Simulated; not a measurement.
# BeBH (singlet): PBE, revPBE, r2SCAN, PBE0, B3LYP, wB97M-V over vertical spin and charge gaps and displaced geometries, cc-pVTZ, part 2 of 3

Gaussian basis; cc-pVTZ, all electrons in the functionals. The steps go on from the part before.

### 16 PBE0, charge 0, triplet

Input file in.yaml:

```yaml
crystal:
  periodic: [false, false, false]
  atoms:
    - {symbol: B, position_ang: [0.000000, 0.000000, 1.809825]}
    - {symbol: Be, position_ang: [0.000000, 0.000000, -0.232573]}
    - {symbol: H, position_ang: [0.000000, 0.000000, -1.577252]}
basis:
  gaussian: {orbitals: cc-pVTZ}
magnetization: {spin_polarized: true, initial_magnetization: 2}
hamiltonian: {xc: {name: PBE0}}
output: {forces: true, orbitals: {seedname: orbitals}}
```

Command:

```bash
> dft run in.yaml --threads 1 --pin off --events-out ev --progress --plain --max-ram 2393MiB
```

Log, shortened:

```text
Functional definition: PBE0
  name "PBE0"
  cite "Adamo & Barone, J. Chem. Phys. 110, 6158 (1999) doi:10.1063/1.478522"
  cite "Perdew, Burke & Ernzerhof, Phys. Rev. Lett. 77, 3865 (1996) doi:10.1103/PhysRevLett.77.3865"
  parent pbe
[...]
434 factors; their error is unknown
[...]
mean field -1086.60532092 eV, -39.9320090162 hartree, gradient 2.5e-5 eV, S^2 2.003913; 1 other end points of the search recorded, 0 dependent functions left out
[...]
reference -1086.60535153 eV, -39.9320101411 hartree; 6, 4 occupied and 68, 70 virtual orbitals, 434 factors
Total energy: -1086.60535153 eV, -39.9320101411 hartree
Atom 0 at     0.000000     0.000000     1.809825 Å, force    -0.000000    -0.000000    -1.684791 eV/Å
Atom 1 at     0.000000     0.000000    -0.232573 Å, force     0.000000     0.000000     1.513637 eV/Å
Atom 2 at     0.000000     0.000000    -1.577252 Å, force    -0.000000     0.000000     0.171154 eV/Å
Dipole moment:    -0.000000     0.000000    -0.014285 e Å
```

Run time: 2.4 s. Hardware: 1 thread of AMD EPYC, shared host.

From the report: ⟨S²⟩ of the determinant 2.004 (pure triplet: 2.00).

From charge 0, singlet: +1.2 kcal/mol.

### 17 PBE0, charge 1, doublet

Edit in.yaml of step 16 so:

```diff
@@ -8,4 +8,5 @@
   gaussian: {orbitals: cc-pVTZ}
-magnetization: {spin_polarized: true, initial_magnetization: 2}
+total_charge: 1
+magnetization: {spin_polarized: true, initial_magnetization: 1}
 hamiltonian: {xc: {name: PBE0}}
-output: {forces: true, orbitals: {seedname: orbitals}}
+output: {orbitals: {seedname: orbitals}}
```

Same command.

Log, shortened:

```text
Functional definition: PBE0
  name "PBE0"
  cite "Adamo & Barone, J. Chem. Phys. 110, 6158 (1999) doi:10.1063/1.478522"
  cite "Perdew, Burke & Ernzerhof, Phys. Rev. Lett. 77, 3865 (1996) doi:10.1103/PhysRevLett.77.3865"
  parent pbe
[...]
434 factors; their error is unknown
[...]
mean field -1078.48702531 eV, -39.6336671553 hartree, gradient 1.7e-5 eV, S^2 0.754694; 1 other end points of the search recorded, 0 dependent functions left out
reference -1078.48705374 eV, -39.6336682001 hartree; 5, 4 occupied and 69, 70 virtual orbitals, 434 factors
Total energy: -1078.48705374 eV, -39.6336682001 hartree
```

Run time: 4.5 s. Hardware: 1 thread of AMD EPYC, shared host.

From the report: ⟨S²⟩ of the determinant 0.755 (pure doublet: 0.75).

From charge 0, singlet: +188.4 kcal/mol.

### 18 PBE0, displaced geometry v1

Input file in.yaml:

```yaml
crystal:
  periodic: [false, false, false]
  atoms:
    - {symbol: B, position_ang: [-0.015433, -0.009008, 1.831465]}
    - {symbol: Be, position_ang: [-0.016266, -0.025151, -0.222086]}
    - {symbol: H, position_ang: [0.031698, 0.034159, -1.609379]}
basis:
  gaussian: {orbitals: cc-pVTZ}
magnetization: {spin_polarized: true, initial_magnetization: 0}
hamiltonian: {xc: {name: PBE0}}
output: {orbitals: {seedname: orbitals}}
```

The command is unchanged.

Log, shortened:

```text
Functional definition: PBE0
  name "PBE0"
  cite "Adamo & Barone, J. Chem. Phys. 110, 6158 (1999) doi:10.1063/1.478522"
  cite "Perdew, Burke & Ernzerhof, Phys. Rev. Lett. 77, 3865 (1996) doi:10.1103/PhysRevLett.77.3865"
  parent pbe
[...]
434 factors; their error is unknown
[...]
mean field -1086.62745072 eV, -39.9328222713 hartree, gradient 9.7e-7 eV, S^2 0.753435; 8 other end points of the search recorded, 0 dependent functions left out
reference -1086.62747916 eV, -39.9328233166 hartree; 5, 5 occupied and 69, 69 virtual orbitals, 434 factors
Total energy: -1086.62747916 eV, -39.9328233166 hartree
```

It took 46 s on 1 thread of AMD EPYC, shared host.

From the report: ⟨S²⟩ of the determinant 0.753 (pure singlet: 0.00). The determinant is far from a pure spin state, so its energy mixes those of several spin states (harmless only where they are near-degenerate, as at dissociation).

From charge 0, singlet: +0.7 kcal/mol.

The fields below are evaluated on a grid from the run's orbitals.

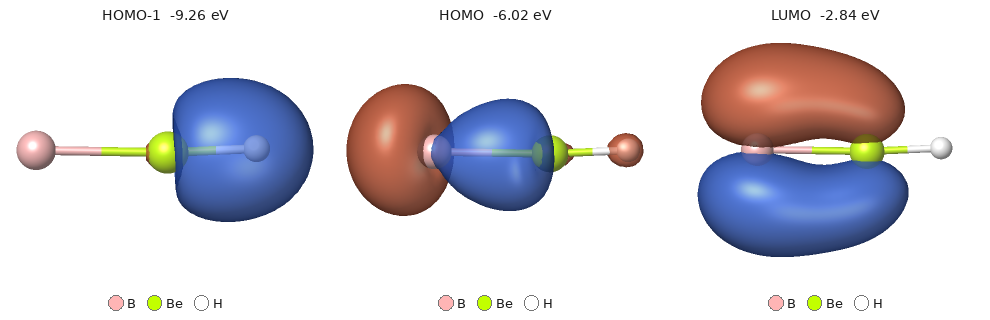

PBE0/cc-pVTZ orbitals (alpha spin) near the gap, drawn at the value that encloses 70 % of each; the two colours are the two signs.

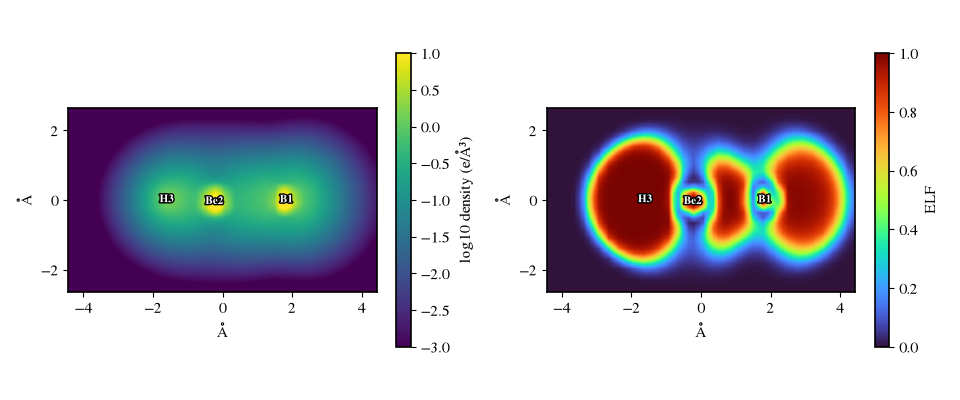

Density (left) and ELF (right) in a plane through or near 3 of the atoms.

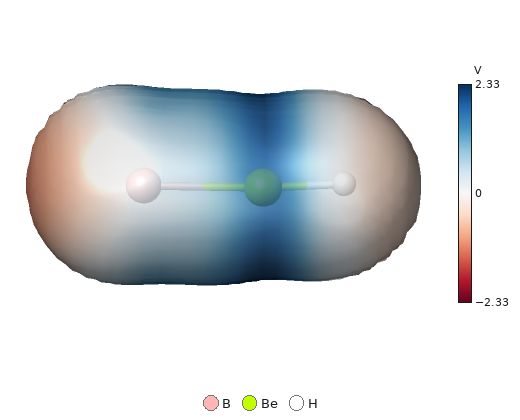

The potential that a unit positive charge feels on the 0.002 e/bohr³ surface, from -1.12 V near B1 to 2.33 V near Be2.

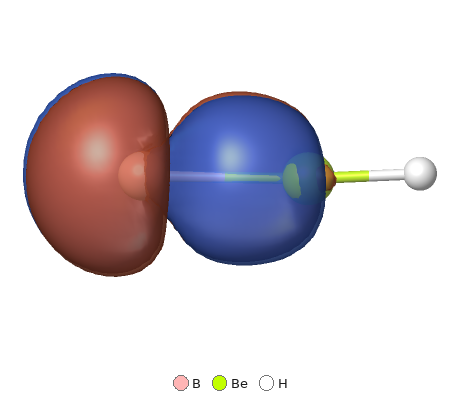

Spin density at ±0.02 e/Å³ (alpha excess blue, beta excess red).

### 19 PBE0, displaced geometry v2

Input file in.yaml:

```yaml
crystal:
  periodic: [false, false, false]
  atoms:
    - {symbol: B, position_ang: [0.084376, 0.005225, 1.804823]}
    - {symbol: Be, position_ang: [-0.080498, 0.013599, -0.225982]}
    - {symbol: H, position_ang: [-0.003878, -0.018825, -1.578841]}
basis:
  gaussian: {orbitals: cc-pVTZ}
magnetization: {spin_polarized: true, initial_magnetization: 0}
hamiltonian: {xc: {name: PBE0}}
output: {orbitals: {seedname: orbitals}}
```

The command is unchanged.

Log, shortened:

```text
Functional definition: PBE0
  name "PBE0"
  cite "Adamo & Barone, J. Chem. Phys. 110, 6158 (1999) doi:10.1063/1.478522"
  cite "Perdew, Burke & Ernzerhof, Phys. Rev. Lett. 77, 3865 (1996) doi:10.1103/PhysRevLett.77.3865"
  parent pbe
[...]
434 factors; their error is unknown
[...]
mean field -1086.65059679 eV, -39.9336728737 hartree, gradient 2.3e-6 eV, S^2 0.764361; 8 other end points of the search recorded, 0 dependent functions left out
reference -1086.65062516 eV, -39.9336739165 hartree; 5, 5 occupied and 69, 69 virtual orbitals, 434 factors
Total energy: -1086.65062516 eV, -39.9336739165 hartree
```

Run time: 41 s. Hardware: 1 thread of AMD EPYC, shared host.

From the report: ⟨S²⟩ of the determinant 0.764 (pure singlet: 0.00). The determinant is far from a pure spin state, so its energy mixes those of several spin states (harmless only where they are near-degenerate, as at dissociation).

From charge 0, singlet: +0.1 kcal/mol.

The fields below are evaluated on a grid from the run's orbitals.

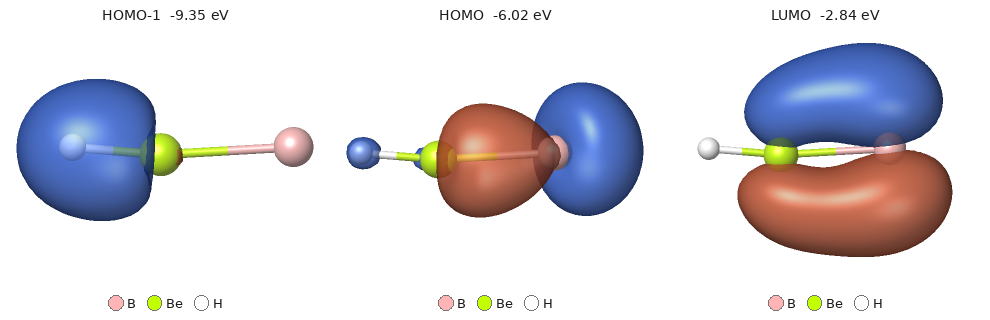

PBE0/cc-pVTZ orbitals (alpha spin) near the gap, drawn at the value that encloses 70 % of each; the two colours are the two signs.

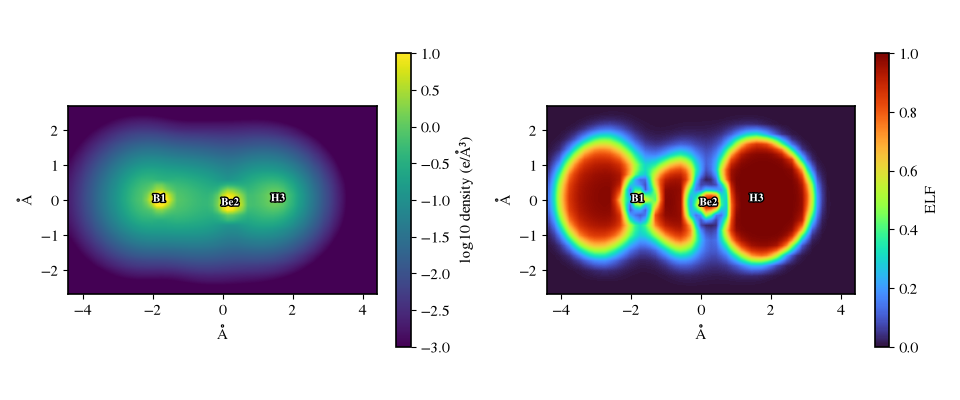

Density (left) and ELF (right) in a plane through or near 3 of the atoms.

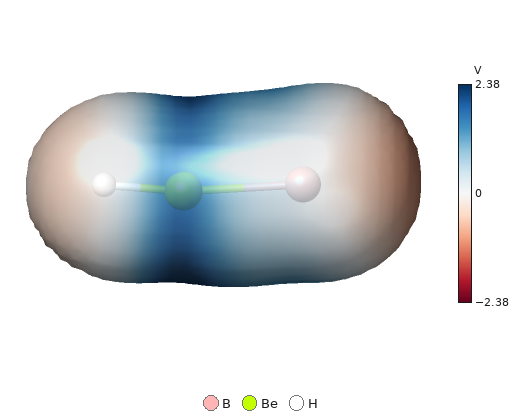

Electrostatic potential on the surface of density 0.002 e/bohr³; red is low, blue high. It runs from -1.07 V near B1 to 2.38 V near Be2.

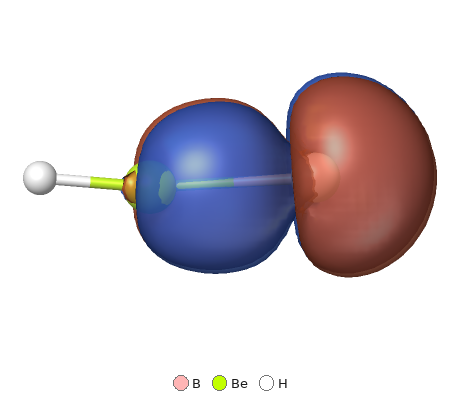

Spin density at ±0.02 e/Å³ (alpha excess blue, beta excess red).

### 20 B3LYP, charge 0, singlet

Input file in.yaml:

```yaml
crystal:
  periodic: [false, false, false]
  atoms:
    - {symbol: B, position_ang: [0.000000, 0.000000, 1.809825]}
    - {symbol: Be, position_ang: [0.000000, 0.000000, -0.232573]}
    - {symbol: H, position_ang: [0.000000, 0.000000, -1.577252]}
basis:
  gaussian: {orbitals: cc-pVTZ}
magnetization: {spin_polarized: true, initial_magnetization: 0}
hamiltonian: {xc: {name: B3LYP}}
```

Launched as before.

Log, shortened:

```text
Functional definition: B3LYP
  name "B3LYP"
  cite "Stephens, Devlin, Chabalowski & Frisch, J. Phys. Chem. 98, 11623 (1994) doi:10.1021/j100096a001"
  cite "Becke, Phys. Rev. A 38, 3098 (1988) doi:10.1103/PhysRevA.38.3098"
  cite "Lee, Yang & Parr, Phys. Rev. B 37, 785 (1988) doi:10.1103/PhysRevB.37.785"
  cite "Vosko, Wilk & Nusair, Can. J. Phys. 58, 1200 (1980) doi:10.1139/p80-159"
[...]
434 factors; their error is unknown
[...]
mean field -1088.93139620 eV, -40.0174907062 hartree, gradient 9.0e-6 eV, S^2 0.685380; 7 other end points of the search recorded, 0 dependent functions left out
reference -1088.93160632 eV, -40.0174984277 hartree; 5, 5 occupied and 69, 69 virtual orbitals, 434 factors
Total energy: -1088.93160632 eV, -40.0174984277 hartree
```

It took 7.5 s on 1 thread of AMD EPYC, shared host.

From the report: ⟨S²⟩ of the determinant 0.685 (pure singlet: 0.00). The determinant is far from a pure spin state, so its energy mixes those of several spin states (harmless only where they are near-degenerate, as at dissociation).

### 21 B3LYP, charge 0, triplet

Edit in.yaml of step 20 so:

```diff
@@ -8,3 +8,3 @@
   gaussian: {orbitals: cc-pVTZ}
-magnetization: {spin_polarized: true, initial_magnetization: 0}
+magnetization: {spin_polarized: true, initial_magnetization: 2}
 hamiltonian: {xc: {name: B3LYP}}
```

The command is unchanged.

Log, shortened:

```text
Functional definition: B3LYP
  name "B3LYP"
  cite "Stephens, Devlin, Chabalowski & Frisch, J. Phys. Chem. 98, 11623 (1994) doi:10.1021/j100096a001"
  cite "Becke, Phys. Rev. A 38, 3098 (1988) doi:10.1103/PhysRevA.38.3098"
  cite "Lee, Yang & Parr, Phys. Rev. B 37, 785 (1988) doi:10.1103/PhysRevB.37.785"
  cite "Vosko, Wilk & Nusair, Can. J. Phys. 58, 1200 (1980) doi:10.1139/p80-159"
[...]
434 factors; their error is unknown
[...]
mean field -1088.79902594 eV, -40.0126261890 hartree, gradient 5.1e-5 eV, S^2 2.003203; 1 other end points of the search recorded, 0 dependent functions left out
reference -1088.79923709 eV, -40.0126339484 hartree; 6, 4 occupied and 68, 70 virtual orbitals, 434 factors
Total energy: -1088.79923709 eV, -40.0126339484 hartree
```

It took 2.2 s on 1 thread of AMD EPYC, shared host.

From the report: ⟨S²⟩ of the determinant 2.003 (pure triplet: 2.00).

From charge 0, singlet: +3.1 kcal/mol.

### 22 B3LYP, charge 1, doublet

Edit in.yaml of step 21 so:

```diff
@@ -8,3 +8,4 @@
   gaussian: {orbitals: cc-pVTZ}
-magnetization: {spin_polarized: true, initial_magnetization: 2}
+total_charge: 1
+magnetization: {spin_polarized: true, initial_magnetization: 1}
 hamiltonian: {xc: {name: B3LYP}}
```

The command is unchanged.

Log, shortened:

```text
Functional definition: B3LYP
  name "B3LYP"
  cite "Stephens, Devlin, Chabalowski & Frisch, J. Phys. Chem. 98, 11623 (1994) doi:10.1021/j100096a001"
  cite "Becke, Phys. Rev. A 38, 3098 (1988) doi:10.1103/PhysRevA.38.3098"
  cite "Lee, Yang & Parr, Phys. Rev. B 37, 785 (1988) doi:10.1103/PhysRevB.37.785"
  cite "Vosko, Wilk & Nusair, Can. J. Phys. 58, 1200 (1980) doi:10.1139/p80-159"
[...]
434 factors; their error is unknown
[...]
mean field -1080.74489673 eV, -39.7166423996 hartree, gradient 1.4e-5 eV, S^2 0.753787; 1 other end points of the search recorded, 0 dependent functions left out
reference -1080.74511142 eV, -39.7166502895 hartree; 5, 4 occupied and 69, 70 virtual orbitals, 434 factors
Total energy: -1080.74511142 eV, -39.7166502895 hartree
```

Run time: 3.6 s. Hardware: 1 thread of AMD EPYC, shared host.

From the report: ⟨S²⟩ of the determinant 0.754 (pure doublet: 0.75).

From charge 0, singlet: +188.8 kcal/mol.

### 23 B3LYP, displaced geometry v1

Input file in.yaml:

```yaml
crystal:
  periodic: [false, false, false]
  atoms:
    - {symbol: B, position_ang: [-0.015433, -0.009008, 1.831465]}
    - {symbol: Be, position_ang: [-0.016266, -0.025151, -0.222086]}
    - {symbol: H, position_ang: [0.031698, 0.034159, -1.609379]}
basis:
  gaussian: {orbitals: cc-pVTZ}
magnetization: {spin_polarized: true, initial_magnetization: 0}
hamiltonian: {xc: {name: B3LYP}}
```

Launched as before.

Log, shortened:

```text
Functional definition: B3LYP
  name "B3LYP"
  cite "Stephens, Devlin, Chabalowski & Frisch, J. Phys. Chem. 98, 11623 (1994) doi:10.1021/j100096a001"
  cite "Becke, Phys. Rev. A 38, 3098 (1988) doi:10.1103/PhysRevA.38.3098"
  cite "Lee, Yang & Parr, Phys. Rev. B 37, 785 (1988) doi:10.1103/PhysRevB.37.785"
  cite "Vosko, Wilk & Nusair, Can. J. Phys. 58, 1200 (1980) doi:10.1139/p80-159"
[...]
434 factors; their error is unknown
[...]
mean field -1088.89737815 eV, -40.0162405659 hartree, gradient 1.7e-6 eV, S^2 0.673415; 8 other end points of the search recorded, 0 dependent functions left out
reference -1088.89758942 eV, -40.0162483300 hartree; 5, 5 occupied and 69, 69 virtual orbitals, 434 factors
Total energy: -1088.89758942 eV, -40.0162483300 hartree
```

Run time: 45 s. Hardware: 1 thread of AMD EPYC, shared host.

From the report: ⟨S²⟩ of the determinant 0.673 (pure singlet: 0.00). The determinant is far from a pure spin state, so its energy mixes those of several spin states (harmless only where they are near-degenerate, as at dissociation).

From charge 0, singlet: +0.8 kcal/mol.

### 24 B3LYP, displaced geometry v2

Input file in.yaml:

```yaml
crystal:
  periodic: [false, false, false]
  atoms:
    - {symbol: B, position_ang: [0.084376, 0.005225, 1.804823]}
    - {symbol: Be, position_ang: [-0.080498, 0.013599, -0.225982]}
    - {symbol: H, position_ang: [-0.003878, -0.018825, -1.578841]}
basis:
  gaussian: {orbitals: cc-pVTZ}
magnetization: {spin_polarized: true, initial_magnetization: 0}
hamiltonian: {xc: {name: B3LYP}}
```

The command is unchanged.

Log, shortened:

```text
Functional definition: B3LYP
  name "B3LYP"
  cite "Stephens, Devlin, Chabalowski & Frisch, J. Phys. Chem. 98, 11623 (1994) doi:10.1021/j100096a001"
  cite "Becke, Phys. Rev. A 38, 3098 (1988) doi:10.1103/PhysRevA.38.3098"
  cite "Lee, Yang & Parr, Phys. Rev. B 37, 785 (1988) doi:10.1103/PhysRevB.37.785"
  cite "Vosko, Wilk & Nusair, Can. J. Phys. 58, 1200 (1980) doi:10.1139/p80-159"
[...]
434 factors; their error is unknown
[...]
mean field -1088.92408102 eV, -40.0172218783 hartree, gradient 7.6e-6 eV, S^2 0.687076; 8 other end points of the search recorded, 0 dependent functions left out
reference -1088.92429106 eV, -40.0172295972 hartree; 5, 5 occupied and 69, 69 virtual orbitals, 434 factors
Total energy: -1088.92429106 eV, -40.0172295972 hartree
```

Run time: 40 s. Hardware: 1 thread of AMD EPYC, shared host.

From the report: ⟨S²⟩ of the determinant 0.687 (pure singlet: 0.00). The determinant is far from a pure spin state, so its energy mixes those of several spin states (harmless only where they are near-degenerate, as at dissociation).

From charge 0, singlet: +0.2 kcal/mol.

### 25 wB97M-V, charge 0, singlet

Input file in.yaml:

```yaml
crystal:
  periodic: [false, false, false]
  atoms:
    - {symbol: B, position_ang: [0.000000, 0.000000, 1.809825]}
    - {symbol: Be, position_ang: [0.000000, 0.000000, -0.232573]}
    - {symbol: H, position_ang: [0.000000, 0.000000, -1.577252]}
basis:
  gaussian: {orbitals: cc-pVTZ}
magnetization: {spin_polarized: true, initial_magnetization: 0}
hamiltonian: {xc: {name: wB97M-V}}
output: {forces: true, orbitals: {seedname: orbitals}}
```

Launched as before.

Log:

```text
Functional definition: wB97M-V
  name "wB97M-V"
  cite "Mardirossian & Head-Gordon, J. Chem. Phys. 144, 214110 (2016) doi:10.1063/1.4952647"
  cite "Becke, J. Chem. Phys. 107, 8554 (1997) doi:10.1063/1.475007"
  cite "Vydrov & Van Voorhis, J. Chem. Phys. 133, 244103 (2010) doi:10.1063/1.3521275"
  # Of w^i u^j: cxij and so on, Table III.
  parameter omega = 0.3/bohr
  parameter cx = 0.15
  parameter cx01 = 1.007
  parameter cx10 = 0.259
  parameter css00 = 0.443
  parameter css04 = -1.437
  parameter css10 = -4.535
  parameter css20 = -3.390
  parameter css43 = 4.278
  parameter cos00 = 1.000
  parameter cos10 = 1.358
  parameter cos20 = 2.924
  parameter cos21 = -8.812
  parameter cos60 = -1.390
  parameter cos61 = 9.142
  parameter b = 6.0
  parameter c = 0.01
  gx(w, u) = 1 - cx + cx01*u + cx10*w
  gss(w, u) = css00 + css04*u^4 + css10*w + css20*w^2 + css43*w^4*u^3
  gos(w, u) = cos00 + cos10*w + (cos20 + cos21*u)*w^2 + (cos60 + cos61*u)*w^6
  exchange = spin_sum(e_x_unif_sr(omega)*gx(b97_w, b97_u_x)) + cx*exact_x_sr(omega) + exact_x_lr(omega)
  correlation = spin_sum(e_c_pw_mod_same_spin*gss(b97_w, b97_u_same))
      + integral(e_c_pw_mod_opposite_spin*gos(b97_w_opposite, b97_u_opposite)) + vv10(b, c)
434 factors; their error is unknown
111 factors; integrals over basis functions are off by at most 1.3e-4 eV
mean field evaluation 1: about -1087.2760 eV, gradient 6.3e0 eV
mean field evaluation 2: about -1087.7261 eV, gradient 1.6e0 eV
mean field evaluation 4: about -1087.7736 eV, gradient 1.4e-1 eV
mean field evaluation 8: about -1087.7587 eV, gradient 2.0e-2 eV
mean field evaluation 16: about -1087.7623 eV, gradient 3.6e-1 eV
mean field evaluation 32: about -1087.7587 eV, gradient 8.8e-5 eV
mean field -1087.76336340 eV, -39.9745662926 hartree, gradient 9.9e-6 eV, S^2 0.166389; 6 other end points of the search recorded, 0 dependent functions left out
the calculation of the forces begins
reference -1087.76340779 eV, -39.9745679239 hartree; 5, 5 occupied and 69, 69 virtual orbitals, 434 factors
Total energy: -1087.76340779 eV, -39.9745679239 hartree
Atom 0 at     0.000000     0.000000     1.809825 Å, force    -0.000003    -0.000003    -0.306488 eV/Å
Atom 1 at     0.000000     0.000000    -0.232573 Å, force     0.000005     0.000005     0.075893 eV/Å
Atom 2 at     0.000000     0.000000    -1.577252 Å, force    -0.000002    -0.000002     0.230595 eV/Å
Dipole moment:     0.000000     0.000000    -0.282267 e Å
```

Wall time 25 s (1 thread of AMD EPYC, shared host).

From the report: ⟨S²⟩ of the determinant 0.166 (pure singlet: 0.00).

### 26 wB97M-V, charge 0, triplet

Edit in.yaml of step 25 so:

```diff
@@ -8,3 +8,3 @@
   gaussian: {orbitals: cc-pVTZ}
-magnetization: {spin_polarized: true, initial_magnetization: 0}
+magnetization: {spin_polarized: true, initial_magnetization: 2}
 hamiltonian: {xc: {name: wB97M-V}}
```

Launched as before.

Log:

```text
Functional definition: wB97M-V
  name "wB97M-V"
  cite "Mardirossian & Head-Gordon, J. Chem. Phys. 144, 214110 (2016) doi:10.1063/1.4952647"
  cite "Becke, J. Chem. Phys. 107, 8554 (1997) doi:10.1063/1.475007"
  cite "Vydrov & Van Voorhis, J. Chem. Phys. 133, 244103 (2010) doi:10.1063/1.3521275"
  # Of w^i u^j: cxij and so on, Table III.
  parameter omega = 0.3/bohr
  parameter cx = 0.15
  parameter cx01 = 1.007
  parameter cx10 = 0.259
  parameter css00 = 0.443
  parameter css04 = -1.437
  parameter css10 = -4.535
  parameter css20 = -3.390
  parameter css43 = 4.278
  parameter cos00 = 1.000
  parameter cos10 = 1.358
  parameter cos20 = 2.924
  parameter cos21 = -8.812
  parameter cos60 = -1.390
  parameter cos61 = 9.142
  parameter b = 6.0
  parameter c = 0.01
  gx(w, u) = 1 - cx + cx01*u + cx10*w
  gss(w, u) = css00 + css04*u^4 + css10*w + css20*w^2 + css43*w^4*u^3
  gos(w, u) = cos00 + cos10*w + (cos20 + cos21*u)*w^2 + (cos60 + cos61*u)*w^6
  exchange = spin_sum(e_x_unif_sr(omega)*gx(b97_w, b97_u_x)) + cx*exact_x_sr(omega) + exact_x_lr(omega)
  correlation = spin_sum(e_c_pw_mod_same_spin*gss(b97_w, b97_u_same))
      + integral(e_c_pw_mod_opposite_spin*gos(b97_w_opposite, b97_u_opposite)) + vv10(b, c)
434 factors; their error is unknown
111 factors; integrals over basis functions are off by at most 1.3e-4 eV
mean field evaluation 1: about -1087.0695 eV, gradient 5.6e0 eV
mean field evaluation 2: about -1087.5403 eV, gradient 1.9e0 eV
mean field evaluation 4: about -1087.6636 eV, gradient 3.1e-1 eV
mean field evaluation 8: about -1087.6560 eV, gradient 1.4e-1 eV
mean field evaluation 16: about -1087.6561 eV, gradient 4.2e-5 eV
mean field -1087.65614122 eV, -39.9706259498 hartree, gradient 4.2e-5 eV, S^2 2.001009; 1 other end points of the search recorded, 0 dependent functions left out
the calculation of the forces begins
reference -1087.65618383 eV, -39.9706275157 hartree; 6, 4 occupied and 68, 70 virtual orbitals, 434 factors
Total energy: -1087.65618383 eV, -39.9706275157 hartree
Atom 0 at     0.000000     0.000000     1.809825 Å, force    -0.000000     0.000000    -1.753024 eV/Å
Atom 1 at     0.000000     0.000000    -0.232573 Å, force    -0.000000    -0.000000     1.409692 eV/Å
Atom 2 at     0.000000     0.000000    -1.577252 Å, force     0.000000     0.000000     0.343332 eV/Å
Dipole moment:    -0.000000     0.000000    -0.052865 e Å
```

Run time: 8.5 s. Hardware: 1 thread of AMD EPYC, shared host.

From the report: ⟨S²⟩ of the determinant 2.001 (pure triplet: 2.00).

From charge 0, singlet: +2.5 kcal/mol.

(Continued in part 3 of 3.)
